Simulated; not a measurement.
# GePd (Pnma): converging λ and the resistivity, part 2 of 7

Each step names its level of theory.

So far. Step 2 (Relaxing tightly for phonons): The largest force is now 3.5e-4 eV/Å and the largest stress component 0.0034 GPa, small enough for phonons. The relaxed cell has a, b, c = 5.689, 3.530, 6.151 Å (conventional setting).

## 3. Electron–phonon run: k mesh 6×10×5

Level of this step: DFT LDA, scalar-relativistic, plane waves, PAW; PAW set soft_1.

The k mesh carries the ground state and the response; it alone departs from the middle rung (q 2×2×1, k 4×6×4, scattering 8×12×8, Methfessel–Paxton 0.2 eV or Gaussian 0.15 eV for a magnet, default cutoff).

The input, input.yaml:

```yaml
crystal:
  lattice:
    - [5.6892139666, 0.0, 0.0]
    - [0.0, 3.5298154872, 0.0]
    - [0.0, 0.0, 6.1509048775]
  atoms:
    - { symbol: Ge, position: [0.8145564309, 0.75, 0.5802819718] }
    - { symbol: Ge, position: [0.1854435691, 0.25, 0.4197180282] }
    - { symbol: Ge, position: [0.6854435691, 0.25, 0.0802819718] }
    - { symbol: Ge, position: [0.3145564309, 0.75, 0.9197180282] }
    - { symbol: Pd, position: [0.9947694366, 0.75, 0.1894433768] }
    - { symbol: Pd, position: [0.0052305634, 0.25, 0.8105566232] }
    - { symbol: Pd, position: [0.5052305634, 0.25, 0.6894433768] }
    - { symbol: Pd, position: [0.4947694366, 0.75, 0.3105566232] }
kpoints:
  mp_grid: { grid: [6, 10, 5] }
hamiltonian:
  xc: lda
  pseudopotentials: { kind: paw, paw: { folder: soft_1 }, xc_functional: pbe }
scf:
  occupations: { method: methfessel_paxton, width: 0.2 }
output:
  eigenvalues: true
phonons:
  method: dfpt
  qmesh: [2, 2, 1]
  temperatures: { t_max: 1000, t_step: 50 }
  qpath:
    path:
      - [[0.0, 0.0, 0.0], [0.5, 0.0, 0.0], [0.5, 0.5, 0.0], [0.0, 0.5, 0.0], [0.0, 0.0, 0.0], [0.0, 0.0, 0.5], [0.5, 0.0, 0.5], [0.5, 0.5, 0.5], [0.0, 0.5, 0.5], [0.0, 0.0, 0.5]]
      - [[0.5, 0.0, 0.0], [0.5, 0.0, 0.5]]
      - [[0.0, 0.5, 0.0], [0.0, 0.5, 0.5]]
      - [[0.5, 0.5, 0.0], [0.5, 0.5, 0.5]]
    npoints: 10
  electrical_resistivity:
    mesh: [8, 12, 8]
    temperatures: [20.0, 50.0, 80.0, 100.0, 150.0, 200.0, 273.0, 300.0, 400.0, 500.0, 600.0, 800.0]
  superconductivity: { mesh: [8, 12, 8], eliashberg_equations: false }
```

Started as:

```
$ dft run input.yaml --threads 8 --pin off --max-ram 20480MiB --backend cpu --events-out ev --progress --plain --runs-dir out
```

Numbers of over 12 decimals in the logs are rounded to 6 here.

What it wrote:

```text
[...]
Crystal: 8 atoms, lattice volume = 123.522 Å³
Basis set: ecut = 420 eV, 2417 PW (Γ), exchange–correlation on 80×48×96 points (8 copies of the dense FFT grid, shifted against one another)
Bands: 77, of which v1, the nominal top of the filled ones, is band 64 counted from 1 (63 counted from 0)
Symmetry: 8 space group operations
k-points: 72 of 300
[...]
SCF iter   1: F=—  HF=-44260.673935 eV  |F-HF|=—  |Δ(HF+E_count)|=         —  Δρ=2.16e-1  dr2=8.09e1  ethr=3.10e-3  ⟨swp⟩=5.2  Hψ=20138  notcnv=0
[...]
SCF iter  13: F=-44245.562995 eV  HF=-44245.562995 eV  |F-HF|=0.00e0  |Δ(HF+E_count)|=  7.28e-12  S|Δr|=    0.00e0  Δρ=3.80e-8  dr2=2.15e-12  ethr=1.00e-12  ⟨swp⟩=11.5  Hψ=26000  notcnv=0
SCF 1 converged in 13 iterations: F = -44245.562995 eV  dr2 = 2.15e-12
[...]
phonons: the bands overlap, so this run is a metal and interpolates without the dipole-dipole term. If the crystal is really an insulator or semiconductor, its LO-TO splitting is missing
NSCF: frozen V_eff on 72 k-points
WARN: eigensolver did not converge (k=30): 1 band(s) unlocked after 20 sweeps at ethr=2.41e-12 eV (storage-precision floor; scheduled 1.00e-12 eV) (lowest unlocked band 76, counted from 0; max residual 4.08e-6 eV among the unlocked bands, 4.08e-6 eV over every band; other slots of this pass that fall short are told together in one closing line; warning suppressed until the next SCF loop or pass starts)
[...]
DFPT response loops at q = (0, 0, 0) (fractional): preconditioner auto → Kerker (q_TF=auto, 2.745 Å⁻¹) (partly filled bands, converged f_vac=0.000); β = 1.00, the filter's whole step (`scf.mixing.beta` (0.50) is not read by the response loops under this deck's `scf.mixing.preconditioner`; to damp them name `kerker` or `kerker_dos`, under which they read `scf.mixing.beta`, and type it under 1.00, their step now; both keys bind the ground state too); Broyden in place of MSR1
[...]
SCF iter   1: F=—  HF=-44260.673935 eV  |F-HF|=—  |Δ(HF+E_count)|=         —  Δρ=2.16e-1  dr2=8.09e1  ethr=3.10e-3  ⟨swp⟩=5.2  Hψ=20138  notcnv=0
[...]
SCF iter  13: F=-44245.562995 eV  HF=-44245.562995 eV  |F-HF|=0.00e0  |Δ(HF+E_count)|=    0.00e0  S|Δr|=    0.00e0  Δρ=3.82e-8  dr2=2.21e-12  ethr=1.00e-12  ⟨swp⟩=2.1  Hψ=10448  notcnv=0
SCF 2 converged in 13 iterations: F = -44245.562995 eV  dr2 = 2.21e-12
[...]
SCF converged after 13 iterations
Stability not checked: this state was not tested for a lower state beside it, because cold or Methfessel-Paxton smearing, or corrected tetrahedra, fill the levels in a way that the test cannot read (fill_not_monotonic; see scf.lower_state_search)
Free energy (F): -44245.562995 eV
[...]
Internal energy: -44245.561958 eV  (E = F + TS)
E sigma→0 (E₀):  -44245.562736 eV
Entropy (-TS):   -0.001037 eV (-0.130 meV/atom)
Fermi energy:    16.595802 eV
Step filling:    the computed levels leave a gap of 0.0252 eV = 0.1 smearing widths at the electron count; against every level under it full and every level over it empty, smearing changes F+E_penalty+E_count by -0.131 meV and its σ→0 estimate by +0.128 meV
[...]
--- Band table (eV; the first three rows and the last of 72) ---
  k-point 0: bands = [... 60 lower, 14.3540, 15.0520, 15.3099, 16.0527, 17.0999, 17.5494, 20.3659, 20.4251, ... 9 higher]
  k-point 1: bands = [... 60 lower, 14.6807, 14.7661, 15.3217, 16.5237, 17.4961, 17.6469, 19.6520, 20.1069, ... 9 higher]
  k-point 2: bands = [... 60 lower, 14.5285, 14.8440, 15.7740, 16.8845, 17.5213, 18.3478, 18.6410, 19.3709, ... 9 higher]
  k-point 71: bands = [... 60 lower, 14.2510, 14.2510, 14.2510, 14.2510, 18.7008, 18.7008, 18.7008, 18.7008, ... 9 higher]
--- Phonons (Γ-DFPT): 6 representative perturbations + reference (Σ response iterations 30) ---
  ASR residual: 1.442e-5 → 0.000e0 eV/Å²; symmetrization residual: 1.068e-6 eV/Å²
  ASR residual per site (eV/Å²): 1.22e-5 1.22e-5 1.22e-5 1.22e-5 1.44e-5 1.44e-5 1.44e-5 1.44e-5
  Γ frequencies (cm⁻¹): 0.00 0.00 0.00 89.40 103.26 118.82 119.75 124.11 125.74 127.20 137.18 163.57 164.54 172.85 173.16 175.95 181.39 190.61 201.38 204.97 226.15 235.24 236.42 249.26
--- Phonons (arbitrary-q DFPT): 4 irreducible q on the 2×2×1 mesh ---
  q = [0.0000, 0.0000, 0.0000] (star 1, of the zone-centre solve; hermiticity 2.25e-7, symmetrization 1.64e-13): -0.00 -0.00 0.00 89.40 103.26 118.82 119.75 124.11 125.74 127.20 137.18 163.57 164.54 172.85 173.16 175.95 181.39 190.61 201.38 204.97 226.15 235.24 236.42 249.26
  q = [0.0000, -0.5000, 0.0000] (star 1, 6 solved perturbations on 96 of 300 k-point pairs; hermiticity 8.43e-8, symmetrization 8.80e-11): 81.57 81.57 95.87 95.87 110.33 110.33 111.59 111.59 123.44 123.44 124.08 124.08 170.83 170.83 172.82 172.82 216.67 216.67 217.79 217.79 224.19 224.19 238.85 238.85
[...]
sum rule: each row above includes the acoustic sum rule's correction from the zone centre's row sums; it moved no ω² by more than (0.21 cm⁻¹)²
  mesh force constants: q→R imaginary residual 0.00e0; ASR residual 1.442e-5 → 0.000e0 eV/Å²; symmetrization residual 5.329e-15 eV/Å²
  interpolated dispersion: 124 rows × 24 modes
  density of states and harmonic sums: on the 12×18×10 q-mesh, interpolated from the force constants of a 2×2×1 supercell (no non-analytic term)
  largest difference from the sums on the solved wave vectors: F 1.75e-1 eV, S 2.40e-4 and C_V 6.45e-5 eV/K
  zero-point energy: 0.229564 eV/cell   skipped modes (ω ≤ 0): 3   left out of the sums: 5.79e-5 of the cell's modes: C_V's classical limit lies that fraction below 3 k_B per atom; for a crystal, a wire or a layer, F and S can be off by more, and a phonons.interpolated_qmesh denser along its periods is the remedy for the sampling
--- Electrical resistivity: potentials and phonons of a 2×2×1 supercell ---
  scattering by harmonic phonons alone, with no dipole-dipole term; scattering by other electrons, impurities, surfaces and spin disorder is left out, and so is spin–orbit coupling
  the resistivity is that of a variational response, whose dependence on the energy is improved iteratively
  at the Fermi level of each mesh (of a tensor a third of its trace):
           mesh   spin    states/(eV spin)  plasma energy (eV)         λ      λ_tr    ħω_log (meV)
         8×12×8                     1.0158              5.0558    0.2775    0.3067          14.098
          4×6×4                     0.9082              4.7570    0.2487    0.2669          14.177
  resistivity on the deck's mesh, µΩ·cm:
     T (K)       trace/3  mesh converged            xx            yy            zz    lowest order   relaxation time
     20.00     2.5565e-2              no     2.0434e-2     2.6039e-2     3.0221e-2       5.4091e-2         2.7827e-2
     50.00     8.7181e-1              no     7.6057e-1     8.6445e-1     9.9040e-1        1.0975e0         8.2063e-1
     80.00      2.4715e0              no      2.2435e0      2.3467e0      2.8244e0        2.7095e0          2.2901e0
    100.00      3.5997e0              no      3.3061e0      3.3675e0      4.1255e0        3.8230e0          3.3382e0
    150.00      6.3302e0              no      5.8878e0      5.8257e0      7.2770e0        6.5459e0          5.8928e0
    200.00      8.9326e0              no      8.3559e0      8.1698e0      1.0272e1        9.1763e0          8.3328e0
    273.00      1.2611e1              no      1.1861e1      1.1490e1      1.4481e1        1.2922e1          1.1780e1
    300.00      1.3951e1              no      1.3144e1      1.2703e1      1.6007e1        1.4292e1          1.3037e1
    400.00      1.8877e1              no      1.7882e1      1.7171e1      2.1579e1        1.9336e1          1.7654e1
    500.00      2.3782e1              no      2.2632e1      2.1644e1      2.7071e1        2.4374e1          2.2251e1
    600.00      2.8694e1              no      2.7418e1      2.6147e1      3.2518e1        2.9431e1          2.6856e1
    800.00      3.8574e1              no      3.7136e1      3.5259e1      4.3328e1        3.9635e1          3.6120e1
  mean free path at 20 K (of a tensor a third of its trace): 7840 nm by what each carries, 6148 by the Fermi surface alone
  Hall coefficient in a weak field at 20 K (a third of the trace): -1.949e-10 m³/C (as a tensor it moves by 16.4 % between the two finest meshes); by each state's relaxation time: -2.009e-10 m³/C; by a constant relaxation time: -5.940e-11 m³/C
[...]
the resistivity times a path that all electrons share, by the Fermi surface of the deck's mesh alone (a third of the trace): 1.571e-15 Ω·m²
  not converged in the mesh (λ; λ_tr; the resistivity at 20 K by 18.63 %; the resistivity at 50 K by 20.49 %; the resistivity at 80 K by 20.58 %; the resistivity at 100 K by 20.89 %; the resistivity at 150 K by 21.28 %; the resistivity at 200 K by 21.33 %; the resistivity at 273 K by 21.18 %; the resistivity at 300 K by 21.10 %; the resistivity at 400 K by 20.75 %; the resistivity at 500 K by 20.39 %; the resistivity [...]
  vibrations of 4 cells: unjudged by the run; compare a larger repeat
  the changes of the potential over all sites missed a rigid shift's by 0.00 % (the site terms' by 0.05 %)
  between the force constants' wavevectors the phonons are obtained by Fourier interpolation alone: along a vector of fewer than three repeats the shortest translation of the supercell is 6.151 Å, and under 7.500 Å the phonon self-energy is left out by default: enlarge phonons.supercell (under dfpt, phonons.qmesh)
--- Superconductivity: potentials and phonons of a 2×2×1 supercell ---
  pairing by harmonic phonons, in the closed forms alone; spin fluctuations are left out, and so is spin–orbit coupling
           mesh         λ    ħω_log (meV)  μ* declared at (meV)
         8×12×8    0.2775          14.098               16.248
          4×6×4    0.2487          14.177               16.270
  λ by the species' shares of the modes' patterns: Ge 0.1111, Pd 0.1664
  transition temperature on the deck's mesh (K), isotropic and anisotropic, restricted to the Fermi surface (FSR) and over the full bandwidth (FBW), and the last with the density of states resolved in a narrower window:
        μ*   McMillan   Allen–Dynes      iso. FSR      iso. FBW    aniso. FSR    aniso. FBW  narrow window
      0.08      0.099         0.100             -             -             -             -              -
      0.10      0.034         0.035             -             -             -             -              -
      0.12      0.008         0.008             -             -             -             -              -
      0.13      0.003         0.003             -             -             -             -              -
      0.14      0.001         0.001             -             -             -             -              -
      0.16      0.000         0.000             -             -             -             -              -
      0.20      0.000         0.000             -             -             -             -              -
  not judged without the Eliashberg equations: between neighbouring meshes, the two finest first, λ moves by 10.39 %
  vibrations of 4 cells: unjudged by the run; compare a larger repeat
[...]
```

Elapsed: 9.8 min, on 8 threads of Arm Neoverse V2, shared host; peak memory 2.9 GiB.

Reading the cycles: dr2 is the Hartree energy of the density residual (eV), the measure of convergence; HF is the Harris–Foulkes estimate of the energy, which meets the free energy F at convergence.

This step gave:

```yaml
zero_point_energy: 0.2296 eV/cell
share_of_modes_beyond_3i_cm_minus1_on_the_dense_interpolated_mesh: 0
highest_frequency: 249.3 cm⁻¹
debye_temperature_second_moment: 304 K
resistivity_at_300_k: 13.95 μΩ cm, mean of the axes
electron_phonon_coupling_constant: 0.2775
density_of_states_at_the_fermi_level: 1.016 states/eV a spin and cell
logarithmic_mean_frequency_weighted_by_the_coupling: 14.1 meV
transport_coupling_constant_lambda_tr: 0.3226, 0.3199, 0.2776 (xx, yy, zz)
drude_plasma_energy: 5.306, 5.354, 4.457 eV (xx, yy, zz)
resistivity_times_mean_free_path: 13.22, 14.2, 19.7 × 10⁻¹⁶ Ω m² (xx, yy, zz)
second_moment_phonon_energy_omega: 16.25 meV
```

Solved on the 2×2×1 mesh alone; all other wavevectors are interpolated, and an axis with one point has no dispersion of its own. Phonon branches along the path, in cm⁻¹:

```
    point  branch 1  branch 2  branch 3  branch 4  branch 21  branch 22  branch 23  branch 24
        Γ         0         0         0        89        226        235        236        249
        X        74        74        80        80        228        228        240        240
        S        82        82        82        82        230        230        230        230
        Y        82        82        96        96        224        224        239        239
        Γ         0         0         0        89        226        235        236        249
        Z        56        56        67        67        236        236        240        240
        U        76        76        81        81        227        227        239        239
        R        81        81        81        81        227        227        227        227
        T        75        75        77        77        230        230        233        233
        Z        56        56        67        67        236        236        240        240
jump to X        74        74        80        80        228        228        240        240
        U        76        76        81        81        227        227        239        239
jump to Y        82        82        96        96        224        224        239        239
        T        75        75        77        77        230        230        233        233
jump to S        82        82        82        82        230        230        230        230
        R        81        81        81        81        227        227        227        227
```

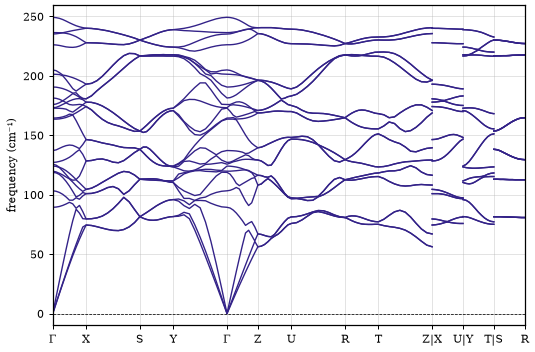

Phonon branches along the path.

The Eliashberg function α²F has structure finer than the step of the table below, so its rows give means over 2 meV, whole bins alone (the curve runs from 0.121 to 30.8 meV). Peaks (meV: height): α²F 10.7: 0.179, 12.9: 0.191, 14.6: 0.199, 15.8: 0.157, 17.0: 0.166, 21.1: 0.115, 29.6: 0.119; α²F tr 9.3: 0.184, 10.7: 0.229, 12.9: 0.213, 14.6: 0.224, 15.8: 0.162, 17.0: 0.186, 26.9: 0.116.

Eliashberg function α²F against phonon energy; means over each step:

```
phonon energy (meV)      α²F   α²F tr
                  2   2.2e-4   1.1e-4
                  4  0.00216  0.00138
                  6  0.00734  0.00661
                  8   0.0355   0.0414
                 10    0.136    0.172
                 12    0.125    0.144
                 14    0.154    0.174
                 16    0.118    0.126
                 18   0.0944    0.104
                 20   0.0760   0.0766
                 22   0.0688   0.0641
                 24   0.0475   0.0459
                 26   0.0659   0.0627
                 28   0.0666   0.0642
```

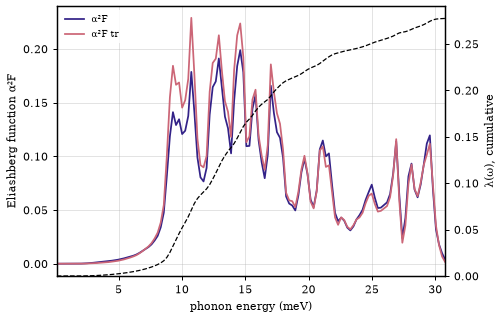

Eliashberg function α²F against phonon energy. The dashed line is the running λ.

Phonon-limited, linearised Boltzmann equation on a 8x12x8 mesh. Resistivity against temperature; values in μΩ cm:

```
temperature (K)  along x  along y  along z
             20   0.0204   0.0260   0.0302
             50    0.761    0.864    0.990
             80     2.24     2.35     2.82
            100     3.31     3.37     4.12
            150     5.89     5.83     7.28
            200     8.36     8.17     10.3
            273     11.9     11.5     14.5
            300     13.1     12.7     16.0
            400     17.9     17.2     21.6
            500     22.6     21.6     27.1
            600     27.4     26.1     32.5
            800     37.1     35.3     43.3
```

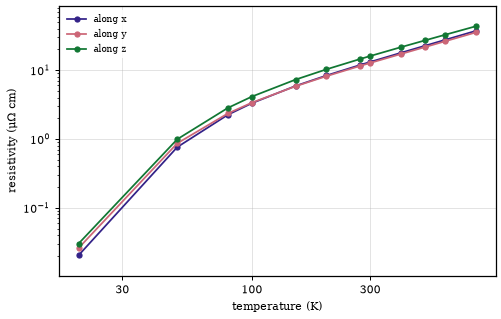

Resistivity against temperature.

Resistivity, by row:

```
T (K)  ρ_xx (μΩ cm)     ρ_yy     ρ_zz  ρ by Ziman's lowest order, mean  ρ by relaxation times, mean  within 2 % of the coarser mesh
   20       0.02043  0.02604  0.03022                          0.05409                      0.02783                              no
   50        0.7606   0.8644   0.9904                            1.097                       0.8206                              no
   80         2.244    2.347    2.824                            2.709                         2.29                              no
  100         3.306    3.367    4.125                            3.823                        3.338                              no
  150         5.888    5.826    7.277                            6.546                        5.893                              no
  200         8.356     8.17    10.27                            9.176                        8.333                              no
  273         11.86    11.49    14.48                            12.92                        11.78                              no
  300         13.14     12.7    16.01                            14.29                        13.04                              no
  400         17.88    17.17    21.58                            19.34                        17.65                              no
  500         22.63    21.64    27.07                            24.37                        22.25                              no
  600         27.42    26.15    32.52                            29.43                        26.86                              no
  800         37.14    35.26    43.33                            39.64                        36.12                              no
```

Some points of the scattering mesh along the symmetry lines, up to three branches each (those of largest λ), at most 39 rows; the frequencies are those of the scattering step, which can differ from the solved and plainly interpolated ones; single rows converge slowly. Mode couplings:

```
   q1   q2    q3  branch  ħω (meV)     λ_q  half width (meV)
 0.25  0.5     0       1      9.76  0.0338            0.0103
 0.25  0.5     0       2      9.76  0.0338            0.0103
 0.25  0.5     0       3     11.24  0.0232           0.00937
    0    0   0.5       7     14.43  0.0219            0.0146
    0    0   0.5       9     16.02  0.0322            0.0264
    0    0   0.5      10     16.02  0.0322            0.0264
0.375  0.5   0.5       1      9.62  0.0401            0.0118
0.375  0.5   0.5       2      9.62  0.0401            0.0118
0.375  0.5   0.5       3      10.2  0.0363             0.012
  0.5    0  0.25       5     12.34  0.0184           0.00895
  0.5    0  0.25       6     12.34  0.0184           0.00895
  0.5    0  0.25       7     12.57  0.0141           0.00712
  0.5  0.5   0.5       1     10.02  0.0386            0.0124
  0.5  0.5   0.5       2     10.02  0.0386            0.0124
  0.5  0.5   0.5       3     10.02  0.0386            0.0124
```

The Eliashberg function α²F has structure finer than the step of the table below, so its rows give means over 2 meV, whole bins alone (the curve runs from 0.121 to 30.8 meV). Peaks (meV: height): α²F 10.7: 0.179, 12.9: 0.191, 14.6: 0.199, 15.8: 0.157, 17.0: 0.166, 21.1: 0.115, 29.6: 0.119; Ge 14.4: 0.0656, 17.0: 0.0642, 19.7: 0.0609, 21.1: 0.067, 26.9: 0.0845, 28.1: 0.066, 29.6: 0.0852; Pd 10.7: 0.126, 12.9: 0.131, 14.6: 0.135, 15.8: 0.104, 17.0: 0.102, 21.1: 0.0477, 29.6: 0.0343.

The Eliashberg function α²F by phonon energy; means over each step:

```
phonon energy (meV)      α²F       Ge       Pd
                  2   2.2e-4   8.2e-5   1.2e-4
                  4  0.00216   8.6e-4  0.00130
                  6  0.00734  0.00275  0.00458
                  8   0.0355   0.0119   0.0236
                 10    0.136   0.0416   0.0941
                 12    0.125   0.0384   0.0869
                 14    0.154   0.0510    0.103
                 16    0.118   0.0404   0.0780
                 18   0.0944   0.0340   0.0604
                 20   0.0760   0.0459   0.0301
                 22   0.0688   0.0422   0.0266
                 24   0.0475   0.0294   0.0182
                 26   0.0659   0.0468   0.0191
                 28   0.0666   0.0477   0.0189
```

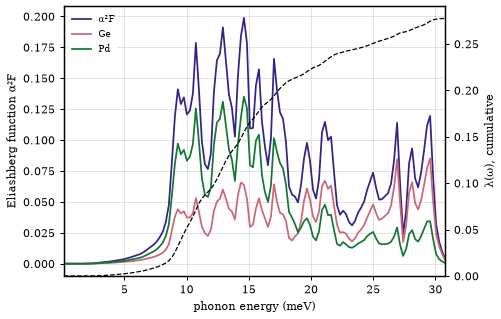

Eliashberg function α²F, plotted against phonon energy. The dashed line is the running λ.

λ by element:

```
share in the modes' patterns       λ
                          Ge  0.1111
                          Pd  0.1664
```

λ by pair of elements:

```
motions of the sites of          λ
                  Ge-Ge    0.09332
                  Ge-Pd  -0.002211
                  Pd-Pd     0.1864
```

(Part 2 of 7 ends here.)

[Logs are printed without paths, hosts, clocks, repeated set-up lines and the standing remarks that a program may print on its own settings, such as how far it seeks lower states.]

[Hosts, paths, dates, database ids (printed as entryN), source tags and the programs' standing remarks are cut or masked in the printed files.]
